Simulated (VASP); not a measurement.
# Band-structure run, with input and output: SrTe

- system: SrTe (Pm-3m, 2 atoms in the cell)
- method: Kohn-Sham DFT of a periodic cell, LDA, VASP PAW LDA potentials, recommended, no spin polarisation (VASP 6.6.1)

The structure derives from a Materials Project entry.

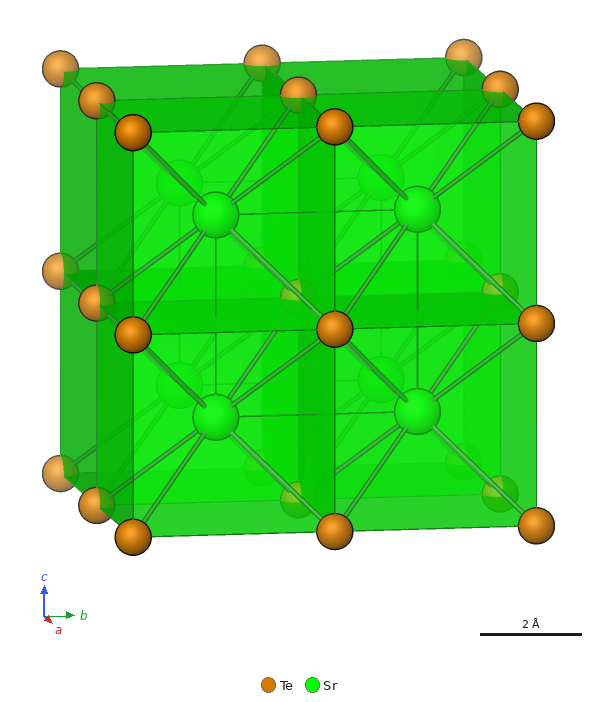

Figure 1. The structure (polyhedral view of the cell of the calculation, seen slightly off an axis; polyhedra are completed across the faces of the cell).

INCAR:
```
SYSTEM = SrTe
PREC = Accurate
ENCUT = 520
EDIFF = 1E-7
ISMEAR = 0
SIGMA = 0.02
LREAL = .FALSE.
LASPH = .TRUE.
NELM = 80
ALGO = Normal
ISIF = 2
LWAVE = .FALSE.
LCHARG = .FALSE.
GGA = CA
```

KPOINTS:
```
Automatic mesh
0
G
  6 6 6
  0 0 0
```

KPOINTS_OPT:
```
path GXMGRX,MR
20
line-mode
reciprocal
 0.0000000000  0.0000000000  0.0000000000  G
 0.0000000000  0.5000000000  0.0000000000  X

 0.0000000000  0.5000000000  0.0000000000  X
 0.5000000000  0.5000000000  0.0000000000  M

 0.5000000000  0.5000000000  0.0000000000  M
 0.0000000000  0.0000000000  0.0000000000  G

 0.0000000000  0.0000000000  0.0000000000  G
 0.5000000000  0.5000000000  0.5000000000  R

 0.5000000000  0.5000000000  0.5000000000  R
 0.0000000000  0.5000000000  0.0000000000  X

 0.5000000000  0.5000000000  0.0000000000  M
 0.5000000000  0.5000000000  0.5000000000  R
```

POSCAR:
```
SrTe
1.0
    4.0879160000      0.0000000000      0.0000000000
    0.0000000000      4.0879160000      0.0000000000
    0.0000000000      0.0000000000      4.0879160000
Te Sr
1 1
Direct
    0.5000000000      0.5000000000      0.5000000000
    0.0000000000      0.0000000000      0.0000000000
```

Machine: 1 thread of Intel Xeon (Granite Rapids), 64 GiB of memory available, shared host.

Command:
```bash
cat potpaw_LDA.64/Te/POTCAR potpaw_LDA.64/Sr_sv/POTCAR > POTCAR
mpirun -np 1 vasp_std > vasp.out
```

OSZICAR:
```
N       E                     dE             d eps       ncg     rms          rms(c)
DAV:   1     0.669469828996E+02    0.66947E+02   -0.71015E+03   480   0.117E+03
DAV:   2    -0.496760698371E+01   -0.71915E+02   -0.67731E+02   564   0.207E+02
DAV:   3    -0.881055220251E+01   -0.38429E+01   -0.37932E+01   676   0.430E+01
DAV:   4    -0.895032044572E+01   -0.13977E+00   -0.13966E+00   688   0.762E+00
DAV:   5    -0.895313675331E+01   -0.28163E-02   -0.28160E-02   652   0.108E+00    0.128E+01
DAV:   6    -0.879942653676E+01    0.15371E+00   -0.24765E-01   624   0.276E+00    0.812E+00
DAV:   7    -0.877492650968E+01    0.24500E-01   -0.26441E-01   656   0.319E+00    0.102E+00
DAV:   8    -0.876991585072E+01    0.50107E-02   -0.46497E-02   596   0.105E+00    0.320E-01
DAV:   9    -0.876997124747E+01   -0.55397E-04   -0.17881E-03   644   0.287E-01    0.174E-01
DAV:  10    -0.877001039663E+01   -0.39149E-04   -0.86526E-05   664   0.630E-02    0.425E-02
[... 47 further cycles ...]
DAV:   9    -0.290983426972E+04   -0.11253E-07      444
       N       E                     dE             ncg
DAV:   1    -0.152210190794E+04   -0.13148E+05      480
DAV:   2    -0.284820569087E+04   -0.13261E+04      572
DAV:   3    -0.291459489714E+04   -0.66389E+02      700
DAV:   4    -0.291714667416E+04   -0.25518E+01      676
DAV:   5    -0.291717916301E+04   -0.32489E-01      648
DAV:   6    -0.291718025779E+04   -0.10948E-02      680
DAV:   7    -0.291718026857E+04   -0.10781E-04      664
DAV:   8    -0.291718026888E+04   -0.30344E-06      512
DAV:   9    -0.291718026889E+04   -0.15042E-07      412
```

Parts of OUTCAR:
```
SYSTEM = SrTe
   PREC = Accurate
   ENCUT = 520
   EDIFF = 1E-7
   ISMEAR = 0
   LREAL = .FALSE.
   LASPH = .TRUE.
   NELM = 80
   ISIF = 2
   GGA = CA

 ion  position               nearest neighbor table
   1  0.500  0.500  0.500-   2 3.54   2 3.54   2 3.54   2 3.54   2 3.54   2 3.54   2 3.54   2 3.54

   2  0.000  0.000  0.000-   1 3.54   1 3.54   1 3.54   1 3.54   1 3.54   1 3.54   1 3.54   1 3.54

  LATTYP: Found a simple cubic cell.
 ALAT       =     4.0879160000

  Lattice vectors:

 A1 = (   4.0879160000,   0.0000000000,   0.0000000000)
 A2 = (   0.0000000000,   4.0879160000,   0.0000000000)
 A3 = (   0.0000000000,   0.0000000000,   4.0879160000)

Analysis of symmetry for initial positions (statically):
=====================================================================
 Subroutine PRICEL returns:
 Original cell was already a primitive cell.

 Routine SETGRP: Setting up the symmetry group for a
 simple cubic supercell.

 Subroutine GETGRP returns: Found 48 space group operations
 (whereof 48 operations were pure point group operations)
 out of a pool of 48 trial point group operations.

The static configuration has the point symmetry O_h .

Analysis of symmetry for dynamics (positions and initial velocities):
=====================================================================
 Subroutine PRICEL returns:
 Original cell was already a primitive cell.

 Routine SETGRP: Setting up the symmetry group for a
 simple cubic supercell.

 Subroutine GETGRP returns: Found 48 space group operations
 (whereof 48 operations were pure point group operations)
 out of a pool of 48 trial point group operations.

The dynamic configuration has the point symmetry O_h .

 Subroutine INISYM returns: Found 48 space group operations
 (whereof 48 operations are pure point group operations),
 and found     1 'primitive' translations

----------------------------------------------------------------------------------------

                                     Primitive cell

  volume of cell :      68.3134

  direct lattice vectors                    reciprocal lattice vectors
     4.087916000  0.000000000  0.000000000     0.244623422  0.000000000  0.000000000
     0.000000000  4.087916000  0.000000000     0.000000000  0.244623422  0.000000000
     0.000000000  0.000000000  4.087916000     0.000000000  0.000000000  0.244623422

  length of vectors
     4.087916000  4.087916000  4.087916000     0.244623422  0.244623422  0.244623422

  position of ions in fractional coordinates (direct lattice)
     0.500000000  0.500000000  0.500000000
     0.000000000  0.000000000  0.000000000

  ion indices of the primitive-cell ions
   primitive index   ion index
                 1           1
                 2           2

----------------------------------------------------------------------------------------

 KPOINTS: Automatic mesh

Automatic generation of k-mesh.
 Grid dimensions read from file:
 generate k-points for:    6    6    6

 Generating k-lattice:

  Cartesian coordinates                     Fractional coordinates (reciprocal lattice)
     0.040770570  0.000000000  0.000000000     0.166666667  0.000000000  0.000000000
     0.000000000  0.040770570  0.000000000     0.000000000  0.166666667  0.000000000
     0.000000000  0.000000000  0.040770570     0.000000000  0.000000000  0.166666667

  Length of vectors
     0.040770570  0.040770570  0.040770570

  Shift w.r.t. Gamma in fractional coordinates (k-lattice)
     0.000000000  0.000000000  0.000000000

 Subroutine IBZKPT returns following result:
 ===========================================

 Found     20 irreducible k-points:

 Following reciprocal coordinates:
            Coordinates               Weight
  0.000000  0.000000  0.000000      1.000000
  0.166667  0.000000  0.000000      6.000000
  0.333333  0.000000  0.000000      6.000000
  0.500000  0.000000  0.000000      3.000000
  0.166667  0.166667  0.000000     12.000000
  0.333333  0.166667  0.000000     24.000000
  0.500000  0.166667  0.000000     12.000000
  0.333333  0.333333  0.000000     12.000000
  0.500000  0.333333  0.000000     12.000000
  0.500000  0.500000  0.000000      3.000000
  0.166667  0.166667  0.166667      8.000000
  0.333333  0.166667  0.166667     24.000000
  0.500000  0.166667  0.166667     12.000000
  0.333333  0.333333  0.166667     24.000000
  0.500000  0.333333  0.166667     24.000000
  0.500000  0.500000  0.166667      6.000000
  0.333333  0.333333  0.333333      8.000000
  0.500000  0.333333  0.333333     12.000000
  0.500000  0.500000  0.333333      6.000000
  0.500000  0.500000  0.500000      1.000000
   k-points           NKPTS =     20   k-points in BZ     NKDIM =     20   number of bands    NBANDS=     12
   number of dos      NEDOS =    301   number of ions     NIONS =      2
   total plane-waves  NPLWV =  27000
   dimension x,y,z NGX =    30 NGY =   30 NGZ =   30
   dimension x,y,z NGXF=    60 NGYF=   60 NGZF=   60
   ions per type =               1   1
   NGX,Y,Z   is equivalent  to a cutoff of  12.20, 12.20, 12.20 a.u.
   NGXF,Y,Z  is equivalent  to a cutoff of  24.40, 24.40, 24.40 a.u.
 SYSTEM =  SrTe
   PREC   = accura    normal or accurate (medium, high low for compatibility)
   ISTART =      0    job   : 0-new  1-cont  2-samecut
   ICHARG =      2    charge: 1-file 2-atom 10-const
   ISPIN  =      1    spin polarized calculation?
   LNONCOLLINEAR =      F non collinear calculations
   LSORBIT =      F    spin-orbit coupling
   LASPH  =      T    aspherical Exc in radial PAW
   ENCUT  =  520.0 eV  38.22 Ry    6.18 a.u.   7.60  7.60  7.60*2*pi/ulx,y,z
   NELM   =     80;   NELMIN=  2; NELMDL= -5     # of ELM steps
   EDIFF  = 0.1E-06   stopping-criterion for ELM
   LREAL  =      F    real-space projection
   EDIFFG = 0.1E-05   stopping-criterion for IOM
   NSW    =      0    number of steps for IOM
   IBRION =     -1    ionic relax: 0-MD 1-quasi-New 2-CG
   NFREE  =      0    steps in history (QN), initial steepest desc. (CG)
   ISIF   =      2    stress and relaxation
   ISYM   =      2    0-nonsym 1-usesym 2-fastsym
   POTIM  = 0.5000    time-step for ionic-motion
   TEBEG  =    0.0;   TEEND  =   0.0 temperature during run
   PSTRESS=    0.0 pullay stress
   NELECT =      16.0000    total number of electrons
   NUPDOWN=      -1.0000    fix difference up-down
   EMIN   =  10.00;   EMAX   =-10.00  energy-range for DOS
   EFERMI =   0.00;   METHOD = LEGACY
   ISMEAR =     0;   SIGMA  =   0.02  broadening in eV -4-tet -1-fermi 0-gaus
   EFERMI_NEDOS =   21; number of points for ismear=-14 and -15
   IALGO  =     38    algorithm
   IMIX   =      4    mixing-type and parameters
     AMIX     =   0.40;   BMIX     =  1.00
     AMIX_MAG =   1.60;   BMIX_MAG =  1.00
  volume/ion in A,a.u.               =      34.16       230.50
  Fermi-wavevector in a.u.,A,eV,Ry     =   1.009128  1.906975 13.855344  1.018339
  Thomas-Fermi vector in A             =   2.142037
   LORBIT       =      0    0 simple, 1 ext, 2 COOP (PROOUT), +10 PAW based schemes
   GGA     = CA    functional components
   LHFCALC =     F    Hartree Fock is set to
   AEXX    =    0.0000 exact exchange contribution
   IVDW    =     0    specifies the selected vdW correction
   LEPSILON=     F    determine dielectric tensor
   LRPA    =     F    only Hartree local field effects (RPA)
 non-spin polarized calculation
 Gauss-broadening in eV      SIGMA  =   0.02
  energy-cutoff  :      520.00
  volume of cell :       68.31
 maximum number of plane-waves:      1856
   NGX = 15   NGY = 15   NGZ = 15

 number of electron      16.0000000 magnetization

 Free energy of the ion-electron system (eV)
  ---------------------------------------------------
  ext. energy  EPLUGINS =         0.00000000
  ---------------------------------------------------
  free energy    TOTEN  =        -8.77000796 eV

  energy without entropy =       -8.77000796  energy(sigma->0) =       -8.77000796

 E-fermi :   4.4663     XC(G=0):  -9.2162     alpha+bet :-10.1518

 val. band max:        4.3593819835   @ k =   0.5000   0.5000   0.0000
 cond. band min:       4.6880345192   @ k =   0.5000   0.5000   0.0000
 fundamental gap:      0.3286525357
 Fermi energy:         4.4663294450

 k-point     1 :       0.0000    0.0000    0.0000
  band No.  band energies     occupation
      1     -31.4749      2.00000
      2     -13.4985      2.00000
      3     -13.4985      2.00000
      4     -13.4985      2.00000
      5      -6.7343      2.00000
      6       3.6402      2.00000
      7       3.6402      2.00000
      8       3.6402      2.00000
      9       5.1581      0.00000
     10       5.1581      0.00000
     11       5.8356      0.00000
     12       8.8979      0.00000

 k-point     2 :       0.1667    0.0000    0.0000
  band No.  band energies     occupation
      1     -31.4726      2.00000
      2     -13.5516      2.00000
      3     -13.4935      2.00000
      4     -13.4935      2.00000
      5      -6.5829      2.00000
      6       2.2010      2.00000
      7       3.5804      2.00000
      8       3.5804      2.00000
      9       5.3263      0.00000
     10       5.8513      0.00000
     11       7.1792      0.00000
     12       8.9855      0.00000

 k-point     3 :       0.3333    0.0000    0.0000
  band No.  band energies     occupation
      1     -31.4679      2.00000
      2     -13.6547      2.00000
      3     -13.4835      2.00000
      4     -13.4835      2.00000
      5      -6.2474      2.00000
      6       0.6643      2.00000
      7       3.4558      2.00000
      8       3.4558      2.00000
      9       5.7506      0.00000
     10       7.1689      0.00000
     11       8.8364      0.00000
     12       9.1414      0.00000

 k-point     4 :       0.5000    0.0000    0.0000
  band No.  band energies     occupation
      1     -31.4656      2.00000
      2     -13.7048      2.00000
      3     -13.4785      2.00000
      4     -13.4785      2.00000
      5      -6.0567      2.00000
      6       0.0565      2.00000
      7       3.3915      2.00000
      8       3.3915      2.00000
      9       6.0437      0.00000
     10       8.3860      0.00000
     11       9.2831      0.00000
     12       9.3120      0.00000

 k-point     5 :       0.1667    0.1667    0.0000
  band No.  band energies     occupation
      1     -31.4703      2.00000
      2     -13.5511      2.00000
      3     -13.5381      2.00000
      4     -13.4888      2.00000
      5      -6.4541      2.00000
      6       2.0670      2.00000
      7       2.6252      2.00000
      8       3.5866      2.00000
      9       5.7240      0.00000
     10       6.6881      0.00000
     11       7.1972      0.00000
     12       8.4015      0.00000

 [... the levels of 14 k-points are left out ...]

 k-point    20 :       0.5000    0.5000    0.5000
  band No.  band energies     occupation
      1     -31.4480      2.00000
      2     -13.6249      2.00000
      3     -13.6249      2.00000
      4     -13.6249      2.00000
      5      -5.3964      2.00000
      6       1.0867      2.00000
      7       1.0867      2.00000
      8       1.0867      2.00000
      9       7.6331      0.00000
     10       7.6331      0.00000
     11       7.6331      0.00000
     12      10.4839      0.00000

------------------------ aborting loop because EDIFF is reached ----------------------------------------

  FORCE on cell =-STRESS in cart. coord.  units (eV):
  Direction    XX          YY          ZZ          XY          YZ          ZX
  --------------------------------------------------------------------------------------
  -------------------------------------------------------------------------------------
  Total       -1.3054977     -1.3054977     -1.3054977      0.0000000      0.0000000      0.0000000
  in kB      -30.6182815    -30.6182815    -30.6182815      0.0000000      0.0000000      0.0000000
  external PRESSURE =     -30.6182815 kB  Pullay stress =       0.0000000 kB

 VOLUME and BASIS-vectors are now :
 -----------------------------------------------------------------------------
  energy-cutoff  :      520.00
  volume of cell :       68.31
      direct lattice vectors                 reciprocal lattice vectors
     4.087916000  0.000000000  0.000000000     0.244623422  0.000000000  0.000000000
     0.000000000  4.087916000  0.000000000     0.000000000  0.244623422  0.000000000
     0.000000000  0.000000000  4.087916000     0.000000000  0.000000000  0.244623422

 POSITION                                       TOTAL-FORCE (eV/Angst)
 -----------------------------------------------------------------------------------
      2.04396      2.04396      2.04396         0.000000      0.000000      0.000000
      0.00000      0.00000      0.00000         0.000000      0.000000      0.000000
 -----------------------------------------------------------------------------------
    total drift:                                0.000000     -0.000000     -0.000000

  FREE ENERGIE OF THE ION-ELECTRON SYSTEM (eV)
  ---------------------------------------------------
  free  energy   TOTEN  =        -8.7700079644 eV

  energy  without entropy=       -8.7700079644  energy(sigma->0) =       -8.77000796
```

CONTCAR:
```
SrTe
   1.00000000000000
     4.0879159999999999    0.0000000000000000    0.0000000000000000
     0.0000000000000000    4.0879159999999999    0.0000000000000000
     0.0000000000000000    0.0000000000000000    4.0879159999999999
  Te              Sr
     1     1
Direct
     0.5000000000000000    0.5000000000000000    0.5000000000000000
     0.0000000000000000    0.0000000000000000    0.0000000000000000

  0.00000000E+00  0.00000000E+00  0.00000000E+00
  0.00000000E+00  0.00000000E+00  0.00000000E+00
```

Results in brief:

| quantity | value |
| --- | --- |
| outcome | converged |
| space group (tolerance 0.01 Å) | Pm-3m (221) |
| electrons treated | 16 |
| free energy | −8.7700 eV |
| Fermi energy of the self-consistent step | 4.466 eV |
| gap on the k-point mesh | 0.33 eV |
| gap on the band path | 0.33 eV |
| pressure | −3.06 GPa |
| largest force (length of the vector) | under 0.001 eV/Å |
| wall time | 29 s |
| peak memory | 0.16 GiB |
